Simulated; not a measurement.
# How AlP (F-43m) expands on warming

Aim: the lattice, expansion, heat capacity and bulk modulus of AlP as it warms.

What experiment has found for this phase:
- heat capacity C_P per formula unit 42 J/mol/K and bulk modulus 86 GPa near room temperature (given in “High-Throughput Prediction of Finite-Temperature Properties using the Quasi-Harmonic Approximation”, 2016, arXiv:1603.06924)

Method: DFT PBE, scalar-relativistic, plane waves, PAW, in the first sound run; inputs show where later runs differ.

The database entry behind the starting cell differs from later determinations by our own check (0.1 to 0.3 % short, probably kX units), so it need not match the best structure at ambient conditions.

## 1. The starting structure

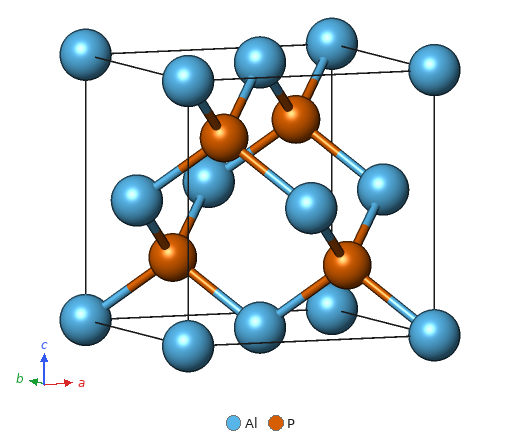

Start, viewed slightly off an axis; aluminium blue, phosphorus orange. This picture shows the conventional cell, with its axes. Bonds to atoms that aren't drawn are left out. Some periodic images of atoms are drawn too.

## 2. A first coarse run

A cheap single point shows whether the cell is a metal or an insulator and how far it is from rest; that sets the k-mesh and the occupations of what follows.

Contents of input.yaml:

```yaml
crystal:
  lattice:
    - [0.0, 2.7255, 2.7255]
    - [2.7255, 0.0, 2.7255]
    - [2.7255, 2.7255, 0.0]
  atoms:
    - { symbol: Al, position: [0.0, 0.0, 0.0] }
    - { symbol: P, position: [0.25, 0.25, 0.25] }
kpoints:
  mp_grid: { grid: [6, 6, 6] }
hamiltonian:
  xc: pbe
scf:
  occupations: { method: gaussian, width: 0.1 }
output:
  forces: true
  stress: true
  eigenvalues: true
```

Launch:

```
> dft run input.yaml --threads 4 --pin off --max-ram 16384MiB --backend cpu --events-out ev --progress --plain --runs-dir out
```

Numbers of over 12 decimals in the logs are rounded to 6 here.

What it wrote:

```text
Engine: dft, x86_64-unknown-linux-gnu
Pseudopotentials: kind: paw
Pseudopotential: Al, paw, valence charge 3, recommended cutoff 420 eV (normal), Al.paw
Pseudopotential: P, paw, valence charge 5, recommended cutoff 420 eV (normal), P.paw
Functional definition: PBE
  parameter kappa = 0.804
  parameter beta = 0.066725
  exchange = pbe_x(kappa = kappa, mu = beta*pi^2/3)
  correlation = pbe_c(beta = beta)
Crystal: 2 atoms, lattice volume = 40.492 Å³
Basis set: ecut = 420 eV, 749 PW (Γ), exchange–correlation on 54×54×54 points (8 copies of the dense FFT grid, shifted against one another)
Bands: 8, of which v1, the nominal top of the filled ones, is band 4 counted from 1 (3 counted from 0)
Symmetry: 24 space group operations
Space group: F-43m (ITA 216), of the structure as read, at distance tolerance 3.4e-5 Å
k-points: 16 of 216 (time reversal used)
Non-local potential: Al, projectors of the file, l = 0: 2, l = 1: 2, l = 2: 1
Non-local potential: P, projectors of the file, l = 0: 2, l = 1: 2, l = 2: 2
PAW form: soft (Blöchl's): semilocal exchange-correlation on the pseudo side does not see the compensation charge
PAW one-centre angular grid: Al, 110 points (default); XC on 64 Gauss nodes
PAW one-centre angular grid: P, 110 points (default); XC on 64 Gauss nodes
Initial density: superposition of atomic densities (neutral atoms: chi_scale 0, normalization atom), corrected by the library's trained network
Initial wavefunctions: pseudopotential atomic-orbital guess
Functional: x = pbe(κ = 0.804, μ = 0.219515), c = pbe(β = 0.066725)
SCF iter   1: F=—  HF=-1294.424934 eV  |F-HF|=—  |Δ(HF+E_count)|=         —  Δρ=1.03e-3  dr2=6.52e-4  ethr=1.77e-3  ⟨swp⟩=5.9  Hψ=1152  notcnv=0
preconditioner: auto → none  [insulator: Δε(μ)=1.557 eV  Ē_g=9.996 eV  σ=0.100 eV  W_gap=1.00  n_scr=8 (ndim 8)  ℏωp=16.5 eV  f_vac=0.000  D(μ)=0.00/eV (n_scr^D=0)  ε∞_Penn≈3.7]
SCF iter   2: F=—  HF=-1294.424926 eV  |F-HF|=—  |Δ(HF+E_count)|=   7.74e-6  Δρ=3.32e-4  dr2=3.16e-5  ethr=8.15e-6  ⟨swp⟩=2.2  Hψ=322  notcnv=0
SCF iter   3: F=—  HF=-1294.424982 eV  |F-HF|=—  |Δ(HF+E_count)|=   5.61e-5  Δρ=1.28e-4  dr2=3.80e-6  ethr=3.95e-7  ⟨swp⟩=2.3  Hψ=192  notcnv=0
SCF iter   4: F=—  HF=-1294.424990 eV  |F-HF|=—  |Δ(HF+E_count)|=   7.73e-6  Δρ=2.08e-5  dr2=2.84e-7  ethr=4.75e-8  ⟨swp⟩=2.2  Hψ=188  notcnv=0
iter 5 did not close the SCF: its close was put off for the readings that it lacked (scf_convergence_deferred on its scf_iter line)
SCF iter   5: F=-1294.424990 eV  HF=-1294.424990 eV  |F-HF|=2.38e-9  |Δ(HF+E_count)|=   1.03e-7  Δρ=3.51e-6  dr2=3.48e-9  ethr=3.55e-9  ⟨swp⟩=2.8  Hψ=192  notcnv=0
SCF iter   6: F=-1294.424990 eV  HF=-1294.424990 eV  |F-HF|=1.96e-10  |Δ(HF+E_count)|=   3.28e-9  Δρ=8.16e-7  dr2=3.78e-10  ethr=4.35e-11  ⟨swp⟩=3.8  Hψ=752  notcnv=0
SCF 1 converged in 6 iterations: F = -1294.424990 eV  dr2 = 3.78e-10
  greatest PAW one-centre occupation: 0.780 electrons in one spin orbital (limit 2), on the P atom at site 1 (counted from 0), in its partial waves of l = 0
SCF converged after 6 iterations
Free energy (F): -1294.424990 eV
Harris-Foulkes:  -1294.424990 eV  (|F-HF|=1.96e-10)
Internal energy: -1294.424990 eV  (E = F + TS)
E sigma→0 (E₀):  -1294.424990 eV
Fermi energy:    5.881543 eV
--- Per-component energies (eV) ---
  E_band       = 5.164263
  E_kinetic    = 94.149181
  E_local      = -81.898992  (includes V_loc(G=0)·N_el)
  E_nonlocal   = 44.708535
  E_hartree    = 24.923403
  E_xc         = -101.683113
  E_vxc        = -90.245696  (∫ρ·V_xc dr)
  E_paw        = -1036.950091  (= ΣΔE_a)
  E_vpaw       = -11.395497  (= ΣTr[D̂ρ^β])
  E_aug_tail   = 0.000001  (compensation charges beyond the density's cutoff)
  E_ewald      = -237.673915
  E_smearing   = -0.000000  (= −TS)
  E_closure    = 0.000000  (closes the sum)
  Σ components = -1294.424990   (vs F -1294.424990, Δ=0.00e0)
--- Forces (eV/Å), atoms counted from 1 ---
  atom   1  Al     0.00000000     0.00000000     0.00000000
  atom   2  P     -0.00000000     0.00000000     0.00000000
  max |Σ_I F_I| component: 5.55e-17 eV/Å
--- Stress (GPa, compression-positive) ---
        2.779317       0.000000      -0.000000
        0.000000       2.779317       0.000000
       -0.000000       0.000000       2.779317
  P = ⅓ Tr σ = 2.7793 GPa (27.793 kbar)
--- Band table (eV; the first three rows and the last of 16) ---
  k-point 0: bands = ["-6.4316", "5.0972", "5.0972", "5.0972", "8.4465", "9.6646", "9.6646", "9.6646"]
  k-point 1: bands = ["-6.1269", "3.2244", "4.8543", "4.8543", "8.7502", "10.0989", "10.0989", "10.7871"]
  k-point 2: bands = ["-5.3328", "0.7492", "4.4824", "4.4824", "8.1713", "10.1432", "10.1432", "13.0574"]
  k-point 15: bands = ["-4.0355", "0.0446", "2.1764", "2.4202", "8.4100", "9.4142", "12.7635", "13.1083"]
```

Elapsed: 0.21 s, on 4 threads of Intel Xeon 6975P-C (Granite Rapids), shared host; peak memory 0.34 GiB.

This step gave:

| Quantity | Value |
| --- | --- |
| pressure | 2.779 GPa |
| gap on the k-mesh | 1.569 eV |
| volume per atom | 20.25 Å³ |

The start is under 2.8 GPa at this level and looks like an insulator or semiconductor on this mesh.

## 3. Relaxation

The vibrations must be taken about the equilibrium of this functional, not about the starting cell, so the structure is relaxed.

input.yaml, the sections that differ from step 2:

```yaml
kpoints:
  mp_grid: { grid: [8, 8, 8] }
scf:
  occupations: { method: gaussian, width: 0.02 }
relax:
  adjacent_minimum: "off"
  f_tol: 0.005
  max_steps: 80
  cell: { stress_tol: 0.05 }
# crystal, hamiltonian, output: as in step 2
```

What it wrote:

```text
[...]
Crystal: 2 atoms, lattice volume = 40.492 Å³
Basis set: ecut = 420 eV, 749 PW (Γ), exchange–correlation on 54×54×54 points (8 copies of the dense FFT grid, shifted against one another)
Bands: 8, of which v1, the nominal top of the filled ones, is band 4 counted from 1 (3 counted from 0)
Symmetry: 24 space group operations
[...]
k-points: 29 of 512 (time reversal used)
[...]
SCF iter   1: F=—  HF=-1294.432699 eV  |F-HF|=—  |Δ(HF+E_count)|=         —  Δρ=1.22e-3  dr2=9.77e-4  ethr=1.77e-3  ⟨swp⟩=6.4  Hψ=2242  notcnv=0
[...]
SCF iter   6: F=-1294.432648 eV  HF=-1294.432648 eV  |F-HF|=2.60e-10  |Δ(HF+E_count)|=   1.54e-9  Δρ=9.63e-7  dr2=5.28e-10  ethr=4.38e-11  ⟨swp⟩=3.1  Hψ=1249  notcnv=0
SCF 1 converged in 6 iterations: F = -1294.432648 eV  dr2 = 5.28e-10
[...]
relax step   1: F+E_penalty+E_count = -1294.43264841 eV  Δ(F+E_penalty+E_count) = +0.000e0 eV  max|allowed force component| = 1.850e-16 eV/Å  Δτ_max = 0.0000 Å  P = +2.742 GPa  Ω = 40.492 Å³  (6 SCF iters, dr2 threshold 1.00e-7 eV, accepted)
Crystal: 2 atoms, lattice volume = 41.426 Å³
Basis set: ecut = 420 eV, 869 PW (Γ), exchange–correlation on 54×54×54 points (8 copies of the dense FFT grid, shifted against one another)
[...]
iter 1 solved again at ethr=1.32e-5 eV; its pass at ethr=3.10e-3 eV (dr2=1.06e-3 eV) is discarded
[...]
SCF iter   5: F=-1294.442348 eV  HF=-1294.442348 eV  |F-HF|=1.97e-9  |Δ(HF+E_count)|=   2.39e-7  Δρ=1.72e-6  dr2=1.40e-9  ethr=2.50e-9  ⟨swp⟩=6.9  Hψ=1355  notcnv=0
SCF 2 converged in 5 iterations: F = -1294.442348 eV  dr2 = 1.40e-9
[...]
relax step   2: F+E_penalty+E_count = -1294.44234796 eV  Δ(F+E_penalty+E_count) = -9.700e-3 eV  max|allowed force component| = 4.048e-17 eV/Å  Δτ_max = 0.0000 Å  P = +0.688 GPa  Ω = 41.426 Å³  energy of the carried Pulay correction = -1.844e-4 eV  (5 SCF iters, dr2 threshold 2.00e-7 eV, accepted)
Crystal: 2 atoms, lattice volume = 41.748 Å³
[...]
SCF iter   4: F=-1294.443005 eV  HF=-1294.443005 eV  |F-HF|=2.40e-8  |Δ(HF+E_count)|=   1.09e-7  Δρ=9.57e-6  dr2=2.77e-8  ethr=2.50e-9  ⟨swp⟩=7.0  Hψ=1380  notcnv=0
SCF 3 converged in 4 iterations: F = -1294.443005 eV  dr2 = 2.77e-8
relax step   3: F+E_penalty+E_count = -1294.44300516 eV  Δ(F+E_penalty+E_count) = -6.572e-4 eV  max|allowed force component| = 8.327e-17 eV/Å  Δτ_max = 0.0000 Å  P = +0.031 GPa  Ω = 41.748 Å³  energy of the carried Pulay correction = -2.471e-4 eV  (4 SCF iters, dr2 threshold 2.00e-7 eV, accepted)
[...]
SCF iter   5: F=-1294.443299 eV  HF=-1294.443299 eV  |F-HF|=1.02e-11  |Δ(HF+E_count)|=  8.39e-11  Δρ=1.21e-7  dr2=2.51e-12  ethr=1.00e-12  ⟨swp⟩=6.8  Hψ=1202  notcnv=0
SCF 4 converged in 5 iterations: F = -1294.443299 eV  dr2 = 2.51e-12
relax step   4: F+E_penalty+E_count = -1294.44329872 eV  Δ(F+E_penalty+E_count) = -2.936e-4 eV  max|allowed force component| = 6.592e-17 eV/Å  Δτ_max = 0.0000 Å  P = +0.044 GPa  Ω = 41.748 Å³  stress off target by 4.39e-2 GPa  SCF on the basis re-selected at this cell (its energy is not comparable with the rows above)  (5 SCF iters)
basis re-selected at this cell: Δ(F+E_penalty+E_count) = -2.936e-4 eV, ΔP = +0.013 GPa vs the last step (what re-selecting the basis moved, of the pressure what is left beyond the Pulay correction that the steps carried, after the strain that the cell walked since its last selection, with what the two solves' SCF thresholds leave and, on support functions, any second-order correction that the steps lacked; it is no m [...]
SCF converged after 5 iterations
Free energy (F): -1294.443299 eV
[...]
Internal energy: -1294.443299 eV  (E = F + TS)
E sigma→0 (E₀):  -1294.443299 eV
Fermi energy:    5.616745 eV
[...]
--- Stress (GPa, compression-positive) ---
        0.043866       0.000000       0.000000
       -0.000000       0.043866       0.000000
       -0.000000       0.000000       0.043866
  P = ⅓ Tr σ = 0.0439 GPa (0.439 kbar)
--- Band table (eV; the first three rows and the last of 29) ---
[...]
--- Relaxed structure (3 steps of the walk, 3 accepted, 1 SCFs on fresh bases) ---
  F+E_penalty+E_count = -1294.44329872 eV   max|allowed force component| = 6.592e-17 eV/Å   (the final SCF, on the basis selected at the relaxed cell)
  cell:  # Å, volume = 41.7482 Å³
    - [0, 2.753401, 2.753401]
    - [2.753401, 0, 2.753401]
    - [2.753401, 2.753401, 0]
  atoms:
    - { symbol: Al, position: [0, 0, 0] }
    - { symbol: P, position: [0.250000, 0.250000, 0.250000] }
```

Run time: 1.1 s. Hardware: 4 threads; peak memory 0.35 GiB; 3.5 s of CPU time.

The steps of the relaxation:

| step | energy less that of the first step (eV) | largest force component (eV/Å) | pressure (GPa) | volume (Å³) |
| --- | --- | --- | --- | --- |
| 1 | 0.0000 | 0.0000 | 2.74 | 40.49 |
| 2 | -0.0097 | 0.0000 | 0.69 | 41.43 |
| 3 | -0.0104 | 0.0000 | 0.03 | 41.75 |
| 4* | -0.0107 | 0.0000 | 0.04 | 41.75 |

Relaxation steps marked * repeat the geometry before them on a plane-wave basis chosen anew for their cell, so energy and pressure can jump there.

Forces are held to the 24 operations that the run works with; a distortion that breaks them can't arise in this run.

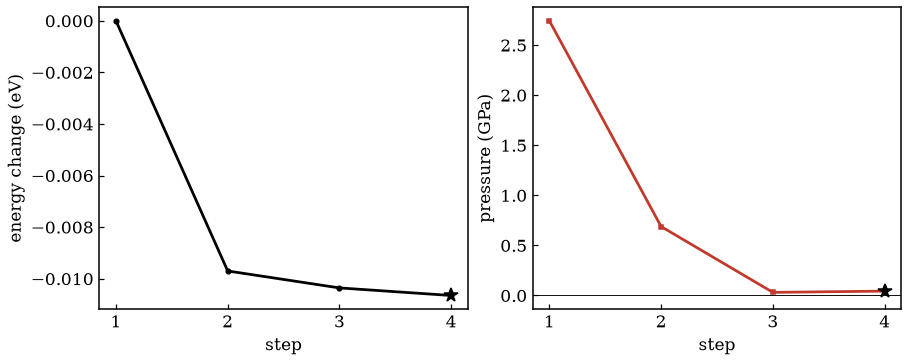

Energy and pressure along the relaxation. Stars mark steps on a basis chosen anew.

| conventional cell, symmetrised | before | after | change |
| --- | --- | --- | --- |
| a (Å) | 5.451 | 5.507 | +1.0 % |
| b (Å) | 5.451 | 5.507 | +1.0 % |
| c (Å) | 5.451 | 5.507 | +1.0 % |
| volume (Å³/atom) | 20.25 | 20.87 | +3.1 % |

The relaxed structure:

```xyz
2
Lattice="0.0000 2.7534 2.7534 2.7534 0.0000 2.7534 2.7534 2.7534 0.0000" Properties=species:S:1:pos:R:3 pbc="T T T"
Al    0.0000    0.0000    0.0000
P     1.3767    1.3767    1.3767
```

Numbers from this step:

```yaml
pressure: 0.04387 GPa
gap_on_the_k_mesh: 1.631 eV
volume_per_atom: 20.87 Å³
```

The relaxation ends with a pressure of 0.04 GPa.

## 4. Tight relaxation

The relaxation is repeated with tighter thresholds on force and stress, since phonons are sensitive to what is left; a change of mesh or smearing in the input moves the cell too.

input.yaml, the sections that differ from step 3:

```yaml
crystal:
  lattice:
    - [0.0, 2.7534005825, 2.7534005825]
    - [2.7534005825, 0.0, 2.7534005825]
    - [2.7534005825, 2.7534005825, 0.0]
  atoms:
    - { symbol: Al, position: [0.0, 0.0, 0.0] }
    - { symbol: P, position: [0.25, 0.25, 0.25] }
scf:
  occupations: { method: fixed }
relax:
  adjacent_minimum: "off"
  f_tol: 0.001
  max_steps: 60
  cell: { stress_tol: 0.01 }
# kpoints, hamiltonian, output: as in step 3
```

What it wrote:

```text
[...]
Crystal: 2 atoms, lattice volume = 41.748 Å³
Basis set: ecut = 420 eV, 869 PW (Γ), exchange–correlation on 54×54×54 points (8 copies of the dense FFT grid, shifted against one another)
Bands: 8, of which v1, the nominal top of the filled ones, is band 4 counted from 1 (3 counted from 0)
Symmetry: 24 space group operations
[...]
k-points: 29 of 512 (time reversal used)
[...]
-0.000000       0.000000       0.000087
  P = ⅓ Tr σ = 0.0001 GPa (0.001 kbar)
--- Band table (eV; the first three rows and the last of 29) ---
[...]
--- Relaxed structure (3 steps of the walk, 3 accepted, 1 SCFs on fresh bases) ---
[...]
cell:  # Å, volume = 41.7703 Å³
    - [0, 2.753886, 2.753886]
    - [2.753886, 0, 2.753886]
    - [2.753886, 2.753886, 0]
  atoms:
    - { symbol: Al, position: [0, 0, 0] }
    - { symbol: P, position: [0.25, 0.25, 0.25] }
[key lines of the parts left out:]
SCF converged after 6 iterations
Free energy (F): -1294.443302 eV
Fermi energy:    4.796196 eV
```

Run time: 0.99 s. Hardware: 4 threads; peak memory 0.38 GiB.

Little changed from the start: no atom moved by 0.005 Å and no cell edge by 0.1 %.

This step gave:

```yaml
pressure: 8.67e-5 GPa
gap_on_the_k_mesh: 1.632 eV
volume_per_atom: 20.89 Å³
```

The residual pressure is 8.7e-5 GPa, small enough for phonons.

(Continued in part 2 of 2.)

[Logs are printed without paths, hosts, clocks, repeated set-up lines and the standing remarks that a program may print on its own settings, such as how far it seeks lower states.]

[Hosts, paths, dates, database ids (printed as entryN), source tags and the programs' standing remarks are cut or masked in the printed files.]

[A step with changed settings may run another functional than the one named; its input shows which.]
